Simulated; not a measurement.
# TaRu: scans of the energy surface, part 2 of 3

Aim: for TaRu, disturb the structure and relax it again and break the symmetry and see whether a relaxation comes back.

DFT PBEsol, scalar-relativistic, plane waves, PAW. The steps go on from the part before.

## 5. Relaxation of the disturbed structure

File input.yaml:

```yaml
crystal:
  lattice:
    - [-3.1398067976, 3.1398067976, 3.1398067976]
    - [3.1398067976, -3.1398067976, 3.1398067976]
    - [3.1398067976, 3.1398067976, -3.1398067976]
  atoms:
    - { symbol: Ta, position: [0.4755540329, 0.4902701575, 0.489154802] }
    - { symbol: Ta, position: [-0.0146311483, 0.0576892439, 0.5181482002] }
    - { symbol: Ta, position: [0.074305595, 0.5432386073, 0.0495118036] }
    - { symbol: Ta, position: [0.5943633391, 0.0492098017, 0.0588626342] }
    - { symbol: Ru, position: [-0.0514320421, -0.0265710294, 0.0047178356] }
    - { symbol: Ru, position: [0.468645043, 0.4713286171, -0.0700142264] }
    - { symbol: Ru, position: [0.4373736866, -0.0589308542, 0.473788604] }
    - { symbol: Ru, position: [0.0158214939, 0.4737654561, 0.4758303469] }
basis:
  ecutwfc: 420
kpoints:
  mp_grid: { grid: [8, 8, 8] }
hamiltonian:
  xc: pbesol
scf:
  occupations: { method: gaussian, width: 0.15 }
output:
  forces: true
  stress: true
  eigenvalues: true
relax:
  adjacent_minimum: "off"
  f_tol: 0.01
  max_steps: 80
  cell: { stress_tol: 0.1 }
```

The run is started by

```console
$ dft run input.yaml --threads 2 --pin off --max-ram 5120MiB --backend cpu --events-out ev --progress --plain --runs-dir out
```

The program printed:

```text
Warning: RAYON_NUM_THREADS=2 ignored (pool sized by the plan → 2); use --threads N
[... 7 set-up lines as earlier in the session ...]
Crystal: 8 atoms, lattice volume = 123.814 Å³
Basis set: ecut = 420 eV, 2491 PW (Γ), exchange–correlation on 80×80×80 points (8 copies of the dense FFT grid, shifted against one another)
Bands: 70, of which v1, the nominal top of the filled ones, is band 58 counted from 1 (57 counted from 0)
Symmetry: 1 space group operations
Space group: P1 (ITA 1), of the structure as read, at distance tolerance 5.0e-5 Å
k-points: 260 of 512 (time reversal used)
[... 10 set-up lines as earlier in the session ...]
SCF iter   1: F=—  HF=-62489.205858 eV  |F-HF|=—  |Δ(HF+E_count)|=         —  Δρ=1.53e-2  dr2=4.40e-1  ethr=1.77e-3  ⟨swp⟩=4.8  Hψ=60992  notcnv=0
preconditioner: auto → Kerker (q_TF=auto, 2.699 Å⁻¹)  [metal: Δε(μ)=0.003 eV  Ē_g=5.183 eV  σ=0.150 eV  W_gap=0.01  n_scr=42 (ndim 8)  ℏωp=24.1 eV  f_vac=0.000  D(μ)=7.40/eV (n_scr^D=78)]
SCF iter   2: F=—  HF=-62489.156780 eV  |F-HF|=—  |Δ(HF+E_count)|=   4.91e-2  Δρ=6.88e-3  dr2=9.34e-2  ethr=3.79e-4  ⟨swp⟩=1.0  Hψ=21060  notcnv=0
SCF iter   3: F=—  HF=-62489.144877 eV  |F-HF|=—  |Δ(HF+E_count)|=   1.19e-2  Δρ=1.19e-3  dr2=2.19e-3  ethr=8.05e-5  ⟨swp⟩=2.1  Hψ=21848  notcnv=0
SCF iter   4: F=—  HF=-62489.144527 eV  |F-HF|=—  |Δ(HF+E_count)|=   3.50e-4  Δρ=1.85e-4  dr2=6.89e-5  ethr=1.89e-6  ⟨swp⟩=2.0  Hψ=24263  notcnv=0
SCF iter   5: F=—  HF=-62489.144518 eV  |F-HF|=—  |Δ(HF+E_count)|=   8.61e-6  Δρ=5.00e-5  dr2=4.22e-6  ethr=5.94e-8  ⟨swp⟩=2.0  Hψ=32574  notcnv=0
SCF iter   6: F=—  HF=-62489.144518 eV  |F-HF|=—  |Δ(HF+E_count)|=   9.59e-7  Δρ=1.71e-5  dr2=5.13e-7  ethr=3.64e-9  ⟨swp⟩=2.0  Hψ=24930  notcnv=0
SCF iter   7: F=-62489.144517 eV  HF=-62489.144517 eV  |F-HF|=9.09e-9  |Δ(HF+E_count)|=   6.27e-8  Δρ=3.21e-6  dr2=1.55e-8  ethr=8.62e-11  ⟨swp⟩=9.0  Hψ=75641  notcnv=0
SCF 1 converged in 7 iterations: F = -62489.144517 eV  dr2 = 1.55e-8
relax step   1: F+E_penalty+E_count = -62489.14451743 eV  Δ(F+E_penalty+E_count) = +0.000e0 eV  max|allowed force component| = 7.254e0 eV/Å  Δτ_max = 0.0000 Å  P = +29.162 GPa  Ω = 123.814 Å³  (7 SCF iters, dr2 threshold 1.00e-7 eV, accepted)
Crystal: 8 atoms, lattice volume = 130.027 Å³
Basis set: ecut = 420 eV, 2541 PW (Γ), exchange–correlation on 80×80×80 points (8 copies of the dense FFT grid, shifted against one another)
Initial density: handed on by an earlier stage of this run
Initial wavefunctions: those handed on with the density
iter 1 solved again at ethr=1.69e-3 eV; its pass at ethr=3.10e-3 eV (dr2=1.96e0 eV) is discarded
SCF iter   1: F=—  HF=-62493.318620 eV  |F-HF|=—  |Δ(HF+E_count)|=         —  Δρ=2.93e-2  dr2=1.98e0  ethr=1.69e-3  ⟨swp⟩=1.0  Hψ=86911  notcnv=0
preconditioner: auto → Kerker (q_TF=auto, 2.677 Å⁻¹)  [metal: Δε(μ)=0.001 eV  Ē_g=4.686 eV  σ=0.150 eV  W_gap=0.00  n_scr=42 (ndim 8)  ℏωp=23.5 eV  f_vac=0.000  D(μ)=9.42/eV (n_scr^D=86)]
SCF iter   2: F=—  HF=-62493.048140 eV  |F-HF|=—  |Δ(HF+E_count)|=   2.70e-1  Δρ=1.66e-2  dr2=7.45e-1  ethr=1.69e-3  ⟨swp⟩=1.0  Hψ=18202  notcnv=0
SCF iter   3: F=—  HF=-62492.871032 eV  |F-HF|=—  |Δ(HF+E_count)|=   1.77e-1  Δρ=2.36e-3  dr2=9.64e-3  ethr=6.42e-4  ⟨swp⟩=2.0  Hψ=28127  notcnv=0
SCF iter   4: F=—  HF=-62492.868840 eV  |F-HF|=—  |Δ(HF+E_count)|=   2.19e-3  Δρ=5.25e-4  dr2=4.12e-4  ethr=8.31e-6  ⟨swp⟩=2.0  Hψ=25635  notcnv=0
SCF iter   5: F=—  HF=-62492.868780 eV  |F-HF|=—  |Δ(HF+E_count)|=   5.95e-5  Δρ=1.58e-4  dr2=2.99e-5  ethr=3.55e-7  ⟨swp⟩=2.1  Hψ=32991  notcnv=0
SCF iter   6: F=—  HF=-62492.868773 eV  |F-HF|=—  |Δ(HF+E_count)|=   7.22e-6  Δρ=5.08e-5  dr2=3.04e-6  ethr=2.57e-8  ⟨swp⟩=2.0  Hψ=25269  notcnv=0
SCF iter   7: F=-62492.868772 eV  HF=-62492.868772 eV  |F-HF|=6.14e-8  |Δ(HF+E_count)|=   3.16e-7  Δρ=1.21e-5  dr2=1.45e-7  ethr=6.90e-10  ⟨swp⟩=6.0  Hψ=67661  notcnv=0
SCF 2 converged in 7 iterations: F = -62492.868772 eV  dr2 = 1.45e-7
relax step   2: F+E_penalty+E_count = -62492.86877240 eV  Δ(F+E_penalty+E_count) = -3.724e0 eV  max|allowed force component| = 1.913e0 eV/Å  Δτ_max = 0.1946 Å  P = -3.985 GPa  Ω = 130.027 Å³  energy of the carried Pulay correction = -2.484e-3 eV  (7 SCF iters, dr2 threshold 8.00e-7 eV, accepted)
Crystal: 8 atoms, lattice volume = 122.714 Å³
Basis set: ecut = 420 eV, 2391 PW (Γ), exchange–correlation on 80×80×80 points (8 copies of the dense FFT grid, shifted against one another)
iter 1 solved again at ethr=1.99e-3 eV; its pass at ethr=3.10e-3 eV (dr2=2.31e0 eV) is discarded
SCF iter   1: F=—  HF=-62494.581012 eV  |F-HF|=—  |Δ(HF+E_count)|=         —  Δρ=4.23e-2  dr2=2.35e0  ethr=1.99e-3  ⟨swp⟩=1.0  Hψ=89710  notcnv=0
preconditioner: auto → Kerker (q_TF=auto, 2.703 Å⁻¹)  [metal: Δε(μ)=0.001 eV  Ē_g=4.803 eV  σ=0.150 eV  W_gap=0.00  n_scr=42 (ndim 8)  ℏωp=24.2 eV  f_vac=0.000  D(μ)=10.05/eV (n_scr^D=134)]
SCF iter   2: F=—  HF=-62494.266873 eV  |F-HF|=—  |Δ(HF+E_count)|=   3.14e-1  Δρ=2.12e-2  dr2=5.98e-1  ethr=1.99e-3  ⟨swp⟩=2.0  Hψ=20172  notcnv=0
SCF iter   3: F=—  HF=-62494.146691 eV  |F-HF|=—  |Δ(HF+E_count)|=   1.20e-1  Δρ=3.53e-3  dr2=1.58e-2  ethr=5.16e-4  ⟨swp⟩=2.0  Hψ=27628  notcnv=0  defer=2
SCF iter   4: F=—  HF=-62494.143289 eV  |F-HF|=—  |Δ(HF+E_count)|=   3.40e-3  Δρ=5.71e-4  dr2=3.74e-4  ethr=1.36e-5  ⟨swp⟩=2.0  Hψ=25096  notcnv=0  defer=2
SCF iter   5: F=—  HF=-62494.143282 eV  |F-HF|=—  |Δ(HF+E_count)|=   7.29e-6  Δρ=2.15e-4  dr2=4.57e-5  ethr=3.22e-7  ⟨swp⟩=2.1  Hψ=32969  notcnv=0  defer=2
SCF iter   6: F=—  HF=-62494.143272 eV  |F-HF|=—  |Δ(HF+E_count)|=   9.79e-6  Δρ=5.21e-5  dr2=2.40e-6  ethr=3.94e-8  ⟨swp⟩=2.0  Hψ=25042  notcnv=0  defer=2
SCF iter   7: F=-62494.143272 eV  HF=-62494.143272 eV  |F-HF|=4.56e-8  |Δ(HF+E_count)|=   2.85e-7  Δρ=9.09e-6  dr2=8.79e-8  ethr=6.90e-10  ⟨swp⟩=6.4  Hψ=76641  notcnv=0
SCF 3 converged in 7 iterations: F = -62494.143272 eV  dr2 = 8.79e-8
relax step   3: F+E_penalty+E_count = -62494.14327206 eV  Δ(F+E_penalty+E_count) = -1.274e0 eV  max|allowed force component| = 5.528e-1 eV/Å  Δτ_max = 0.2000 Å  P = +3.018 GPa  Ω = 122.714 Å³  energy of the carried Pulay correction = +4.528e-4 eV  (7 SCF iters, dr2 threshold 8.00e-7 eV, accepted)
[... from here on, the SCF cycles and remarks between the steps are left out ...]
relax step   4: F+E_penalty+E_count = -62494.44307623 eV  Δ(F+E_penalty+E_count) = -2.998e-1 eV  max|allowed force component| = 5.420e-1 eV/Å  Δτ_max = 0.0910 Å  P = +4.446 GPa  Ω = 121.985 Å³  energy of the carried Pulay correction = +7.551e-4 eV  (6 SCF iters, dr2 threshold 8.00e-7 eV, accepted)
relax step   5: F+E_penalty+E_count = -62494.24570309 eV  Δ(F+E_penalty+E_count) = +1.974e-1 eV  max|allowed force component| = 1.056e0 eV/Å  Δτ_max = 0.1211 Å  P = +1.179 GPa  Ω = 123.504 Å³  energy of the carried Pulay correction = +1.272e-4 eV  (6 SCF iters, dr2 threshold 8.00e-7 eV, rejected (line search))
relax step   6: F+E_penalty+E_count = -62494.54190669 eV  Δ(F+E_penalty+E_count) = -9.883e-2 eV  max|allowed force component| = 1.633e-1 eV/Å  Δτ_max = 0.0975 Å  P = +0.601 GPa  Ω = 123.648 Å³  energy of the carried Pulay correction = +6.788e-5 eV  (9 SCF iters, accepted)
relax step   7: F+E_penalty+E_count = -62494.54862627 eV  Δ(F+E_penalty+E_count) = -6.720e-3 eV  max|allowed force component| = 3.606e-2 eV/Å  Δτ_max = 0.0227 Å  P = -0.144 GPa  Ω = 123.966 Å³  energy of the carried Pulay correction = -6.251e-5 eV  (6 SCF iters, dr2 threshold 8.00e-7 eV, accepted)
relax step   8: F+E_penalty+E_count = -62494.54995549 eV  Δ(F+E_penalty+E_count) = -1.329e-3 eV  max|allowed force component| = 7.099e-3 eV/Å  Δτ_max = 0.0070 Å  P = +0.027 GPa  Ω = 123.890 Å³  energy of the carried Pulay correction = -3.139e-5 eV  (6 SCF iters, dr2 threshold 5.98e-7 eV, accepted)
relax step   9: F+E_penalty+E_count = -62494.55182813 eV  Δ(F+E_penalty+E_count) = -1.873e-3 eV  max|allowed force component| = 6.987e-3 eV/Å  Δτ_max = 0.0000 Å  P = +0.057 GPa  Ω = 123.890 Å³  stress off target by 1.11e-1 GPa  SCF on the basis re-selected at this cell (its energy is not comparable with the rows above)  (6 SCF iters)
relax step  10: F+E_penalty+E_count = -62494.55184353 eV  Δ(F+E_penalty+E_count) = -1.540e-5 eV  max|allowed force component| = 2.057e-4 eV/Å  Δτ_max = 0.0006 Å  P = +0.006 GPa  Ω = 123.912 Å³  energy of the carried Pulay correction = -7.233e-6 eV  (6 SCF iters, dr2 threshold 3.06e-8 eV, accepted)
iter 1 solved again at ethr=7.94e-8 eV; its pass at ethr=3.10e-3 eV (dr2=9.20e-5 eV) is discarded
SCF iter   1: F=—  HF=-62494.551851 eV  |F-HF|=—  |Δ(HF+E_count)|=         —  Δρ=2.35e-5  dr2=1.42e-8  ethr=7.94e-8  ⟨swp⟩=3.9  Hψ=112894  notcnv=0
eigensolver tolerance schedule: the retry pair's looser diagonalisation over-reported the residual by 6471.84 of it (diagonalisation noise at 0.20 of the residual, at the tolerance the schedule requests for it); recorded, not acted on — ethr = c·dr2/N_el stays at c = 1.0e-1
SCF iter   2: F=—  HF=-62494.551851 eV  |F-HF|=—  |Δ(HF+E_count)|=   8.43e-7  Δρ=1.19e-5  dr2=3.66e-9  ethr=1.23e-11  ⟨swp⟩=3.0  Hψ=38859  notcnv=0
iter 3 did not close the SCF: its close was put off for the readings that it lacked (scf_convergence_deferred on its scf_iter line)
SCF iter   3: F=-62494.551851 eV  HF=-62494.551851 eV  |F-HF|=2.91e-11  |Δ(HF+E_count)|=   2.42e-8  Δρ=2.79e-7  dr2=2.67e-11  ethr=3.16e-12  ⟨swp⟩=1.0  Hψ=18200  notcnv=0
iter 4 did not close the SCF: its close was put off for the readings that it lacked (scf_convergence_deferred on its scf_iter line)
SCF iter   4: F=-62494.551851 eV  HF=-62494.551851 eV  |F-HF|=7.28e-12  |Δ(HF+E_count)|=    0.00e0  Δρ=7.66e-8  dr2=2.94e-12  ethr=1.00e-12  ⟨swp⟩=1.0  Hψ=18200  notcnv=0
iter 5 did not close the SCF: its close was put off for the readings that it lacked (scf_convergence_deferred on its scf_iter line)
SCF iter   5: F=-62494.551851 eV  HF=-62494.551851 eV  |F-HF|=7.28e-12  |Δ(HF+E_count)|=  7.28e-12  Δρ=3.00e-8  dr2=6.27e-13  ethr=1.00e-12  ⟨swp⟩=1.0  Hψ=18200  notcnv=0
iter 6 did not close the SCF: its close was put off for the readings that it lacked (scf_convergence_deferred on its scf_iter line)
SCF iter   6: F=-62494.551851 eV  HF=-62494.551851 eV  |F-HF|=0.00e0  |Δ(HF+E_count)|=  7.28e-12  Δρ=9.33e-9  dr2=5.23e-14  ethr=1.00e-12  ⟨swp⟩=1.0  Hψ=18200  notcnv=0
SCF iter   7: F=-62494.551851 eV  HF=-62494.551851 eV  |F-HF|=7.28e-12  |Δ(HF+E_count)|=  7.28e-12  Δρ=1.98e-9  dr2=3.73e-15  ethr=1.00e-12  ⟨swp⟩=1.9  Hψ=39229  notcnv=0
SCF 11 converged in 7 iterations: F = -62494.551851 eV  dr2 = 3.73e-15
relax step  11: F+E_penalty+E_count = -62494.55185067 eV  Δ(F+E_penalty+E_count) = -7.143e-6 eV  max|allowed force component| = 2.061e-4 eV/Å  Δτ_max = 0.0000 Å  P = +0.006 GPa  Ω = 123.912 Å³  stress off target by 1.25e-2 GPa  SCF on the basis re-selected at this cell (its energy is not comparable with the rows above)  (7 SCF iters)
basis re-selected at this cell: Δ(F+E_penalty+E_count) = -7.143e-6 eV, ΔP = -0.000 GPa vs the last step (what re-selecting the basis moved, of the pressure what is left beyond the Pulay correction that the steps carried, after the strain that the cell walked since its last selection, with what the two solves' SCF thresholds leave and, on support functions, any second-order correction that the steps lacked; it is no measure of the basis error at this ecutwfc). This SCF's stress stands 1.25e-2 GPa from its target on what of the cell is left free (relax.cell.stress_tol is 1.00e-1 GPa) and its largest allowed force component is 2.06e-4 eV/Å (relax.f_tol is 1.00e-2 eV/Å): within both
SCF converged after 7 iterations
Free energy (F): -62494.551851 eV
Harris-Foulkes:  -62494.551851 eV  (|F-HF|=7.28e-12)
Internal energy: -62494.469388 eV  (E = F + TS)
E sigma→0 (E₀):  -62494.510619 eV
Entropy (-TS):   -0.082462 eV (-10.308 meV/atom)
Fermi energy:    21.617336 eV
--- Per-component energies (eV) ---
  E_band       = -647.519304
  E_kinetic    = 3526.784673
  E_local      = -7597.527266  (includes V_loc(G=0)·N_el)
  E_nonlocal   = 1448.412049
  E_hartree    = 2550.042609
  E_xc         = -1628.811824
  E_vxc        = -1773.815398  (∫ρ·V_xc dr)
  E_paw        = -46688.579397  (= ΣΔE_a)
  E_vpaw       = -1351.458386  (= ΣTr[D̂ρ^β])
  E_aug_tail   = -0.000193  (compensation charges beyond the density's cutoff)
  E_ewald      = -14106.657809
  E_core_change = 1.867770  (= ΣΔE_core)
  E_smearing   = -0.082462  (= −TS)
  E_closure    = 0.000000  (closes the sum)
  Σ components = -62494.551851   (vs F -62494.551851, Δ=0.00e0)
--- Forces (eV/Å), atoms counted from 1 ---
  atom   1  Ta    -0.00001703    -0.00001293    -0.00002811
  atom   2  Ta     0.00004510     0.00006282     0.00000164
  atom   3  Ta    -0.00014740    -0.00004923    -0.00003831
  atom   4  Ta     0.00003227    -0.00000312    -0.00000388
  atom   5  Ru     0.00005046     0.00005414     0.00020609
  atom   6  Ru     0.00001726    -0.00009752     0.00002266
  atom   7  Ru     0.00000767     0.00009559    -0.00000372
  atom   8  Ru     0.00001167    -0.00004975    -0.00015637
  max |Σ_I F_I| component: 2.84e-9 eV/Å
--- Stress (GPa, compression-positive) ---
        0.006838       0.000418       0.000204
        0.000418      -0.000991      -0.000857
        0.000204      -0.000857       0.012400
  P = ⅓ Tr σ = 0.0061 GPa (0.061 kbar)
--- Band table (eV; the first three rows and the last of 260) ---
  k-point 0: bands = ["-51.1244", "-51.1044", "-51.1018", "-51.0962", "-46.5195", "-46.4919", "-46.4894", "-46.4689", "-21.2965", "-21.2851", "-21.2759", "-21.2604", "-21.2116", "-21.2059", "-21.1300", "-21.1120", "-21.1036", "-21.0803", "-21.0765", "-21.0727", "-13.2672", "-13.2562", "-13.2337", "-13.2194", "-13.0504", "-13.0468", "-12.9544", "-12.8868", "-12.7996", "-12.7989", "-12.7636", "-12.7598", "12.9870", "15.5531", "15.5985", "15.6560", "15.7605", "15.8197", "15.9212", "15.9242", "15.9721", "17.1933", "17.2585", "18.0953", "18.1525", "18.2980", "18.3349", "19.3472", "19.5105", "20.1808", "20.8365", "20.9832", "21.8018", "22.1079", "22.1776", "22.1921", "22.3925", "22.4517", "22.4534", "22.6192", "22.6675", "22.7935", "22.7937", "23.1131", "23.3564", "23.3647", "24.6663", "25.8564", "26.0572", "26.1947"]
  k-point 1: bands = ["-51.1232", "-51.1043", "-51.1019", "-51.0972", "-46.5182", "-46.4924", "-46.4891", "-46.4705", "-21.2873", "-21.2773", "-21.2677", "-21.2539", "-21.2094", "-21.2039", "-21.1276", "-21.1167", "-21.1094", "-21.0857", "-21.0804", "-21.0793", "-13.2557", "-13.2410", "-13.2265", "-13.2060", "-13.0550", "-13.0517", "-12.9535", "-12.8909", "-12.8220", "-12.8130", "-12.7807", "-12.7803", "13.1820", "15.6347", "15.6921", "15.7888", "15.8904", "15.9701", "16.0540", "16.0628", "16.1150", "17.2826", "17.3997", "18.1256", "18.1924", "18.3230", "18.3528", "19.2961", "19.5783", "20.1204", "20.7610", "20.9280", "21.1721", "21.3699", "21.5559", "21.9041", "21.9686", "22.1913", "22.2239", "22.7318", "22.8302", "22.8944", "23.0380", "23.1085", "23.2434", "23.5168", "24.4316", "25.4170", "25.4872", "25.9773"]
  k-point 2: bands = ["-51.1199", "-51.1041", "-51.1022", "-51.1000", "-46.5145", "-46.4940", "-46.4881", "-46.4747", "-21.2614", "-21.2558", "-21.2445", "-21.2357", "-21.2041", "-21.1988", "-21.1321", "-21.1249", "-21.1210", "-21.1047", "-21.1028", "-21.0843", "-13.2240", "-13.2087", "-13.1954", "-13.1648", "-13.0662", "-13.0635", "-12.9500", "-12.9020", "-12.8824", "-12.8504", "-12.8387", "-12.8248", "13.7371", "15.8121", "15.9972", "16.1097", "16.2968", "16.3503", "16.4385", "16.4639", "16.5265", "17.4932", "17.8392", "18.1880", "18.3134", "18.3767", "18.3863", "19.0207", "19.8256", "19.8947", "20.0875", "20.1912", "20.2816", "20.8385", "20.9184", "21.0244", "21.1490", "21.1839", "22.3172", "22.6689", "22.7933", "22.8190", "22.9280", "23.1033", "23.1977", "23.7238", "23.9736", "24.0349", "24.3865", "25.0538"]
  k-point 259: bands = ["-51.1159", "-51.1102", "-51.1075", "-51.0904", "-46.5188", "-46.4981", "-46.4955", "-46.4633", "-21.2779", "-21.2573", "-21.2559", "-21.2323", "-21.1951", "-21.1675", "-21.1015", "-21.0973", "-21.0960", "-21.0886", "-21.0875", "-21.0822", "-13.3447", "-13.3335", "-13.2731", "-13.2583", "-13.1657", "-13.0578", "-12.9462", "-12.9433", "-12.8124", "-12.8116", "-12.7801", "-12.7765", "16.1564", "16.8750", "16.8753", "16.9453", "17.1819", "17.3821", "17.8038", "17.8083", "17.9121", "18.0394", "18.0600", "18.2199", "18.5344", "18.8602", "19.0163", "19.0532", "19.2657", "19.2703", "19.5616", "19.6118", "19.7425", "19.8862", "20.0454", "20.2304", "20.3944", "20.5759", "20.5977", "20.6366", "20.8752", "21.9584", "22.3509", "22.3823", "22.4893", "22.5095", "22.6012", "22.7308", "23.3271", "23.5961"]
--- Relaxed structure (9 steps of the walk, 8 accepted, 2 SCFs on fresh bases) ---
  F+E_penalty+E_count = -62494.55185067 eV   max|allowed force component| = 2.061e-4 eV/Å   (the final SCF, on the basis selected at the relaxed cell)
  cell:  # Å, volume = 123.9119 Å³
    - [-3.050224057211137, 3.0153370007756237, 3.3681991205169335]
    - [3.05021096473744, -3.0152796636939865, 3.368128690961599]
    - [3.050205529670409, 3.015261136153258, -3.3681417834352962]
  atoms:
    - { symbol: Ta, position: [0.5000000894726664, 0.4861603112564114, 0.48615976450178366] }
    - { symbol: Ta, position: [-3.677377688471317e-7, 0.013839874061754381, 0.5138396091938533] }
    - { symbol: Ta, position: [8.881478939515297e-7, 0.48616268936501794, -0.013837632197514958] }
    - { symbol: Ta, position: [0.5000003951733543, 0.013839212111568439, 0.013839405776839321] }
    - { symbol: Ru, position: [-0.02079732632258116, -0.020793956879441137, -4.352101371048645e-6] }
    - { symbol: Ru, position: [0.5207907924695452, 0.5207863043330718, 3.6054725942258282e-6] }
    - { symbol: Ru, position: [0.47920895244076833, -0.020786649552127508, 0.4999964015983078] }
    - { symbol: Ru, position: [0.020796576456121815, 0.520792215303745, 0.5000031978555075] }
```

It took 6.5 min on 2 threads of AMD EPYC 9R45 (Zen 5), shared host; peak memory 1.7 GiB.

Relaxation path:

```csv
step,E - E(step 1) (eV/cell),largest force component (eV/Å),pressure (GPa),volume (Å³)
1,0.0000,7.2539,29.16,123.81
2,-3.7243,1.9135,-3.98,130.03
3,-4.9988,0.5528,3.02,122.71
4,-5.2986,0.5420,4.45,121.98
5,-5.1012,1.0557,1.18,123.50
6,-5.3974,0.1633,0.60,123.65
7,-5.4041,0.0361,-0.14,123.97
8,-5.4054,0.0071,0.03,123.89
9,-5.4073,0.0070,0.06,123.89
10,-5.4073,0.0002,0.01,123.91
11,-5.4073,0.0002,0.01,123.91
```

Step 1 is the start. Steps 9, 11 each repeat the geometry before them on a plane-wave basis chosen anew, so the energy can jump there without any move. Step 5 was tried and not accepted.

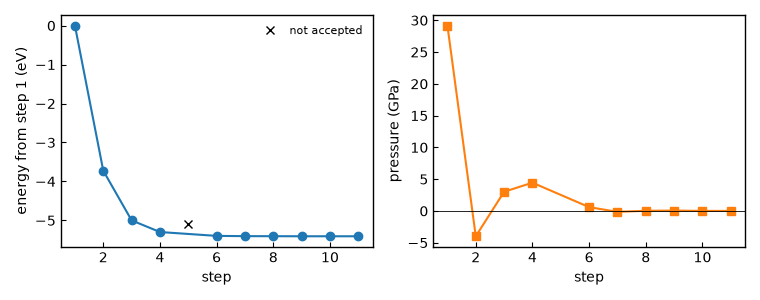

Energy and pressure along the relaxation.

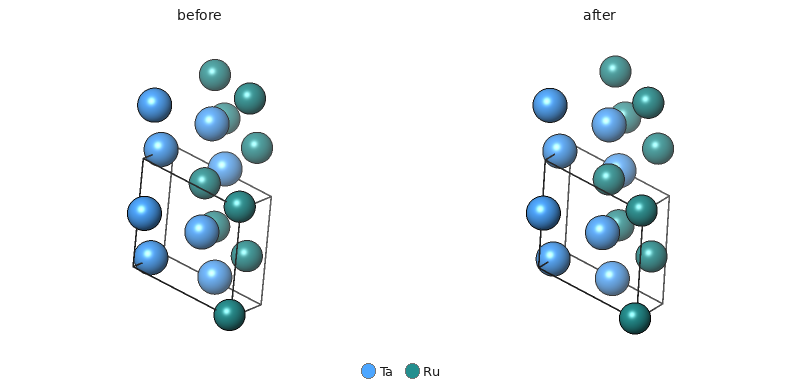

Before and after, at one scale.

|  | before | after | change |
| --- | --- | --- | --- |
| a (Å) | 5.438 | 5.454 | +0.3 % |
| b (Å) | 5.438 | 5.453 | +0.3 % |
| c (Å) | 5.438 | 5.453 | +0.3 % |
| α (°) | 109.47 | 111.98 | +2.3 % |
| β (°) | 109.47 | 112.87 | +3.1 % |
| γ (°) | 109.47 | 103.72 | -5.3 % |
| volume (Å³/atom) | 15.48 | 15.49 | +0.1 % |
| shortest distance (Å) | 2.166 | 2.692 | +24.3 % |
| space group (0.01 Å) | P1 | Cmmm | changed |

(Continued in part 3 of 3.)
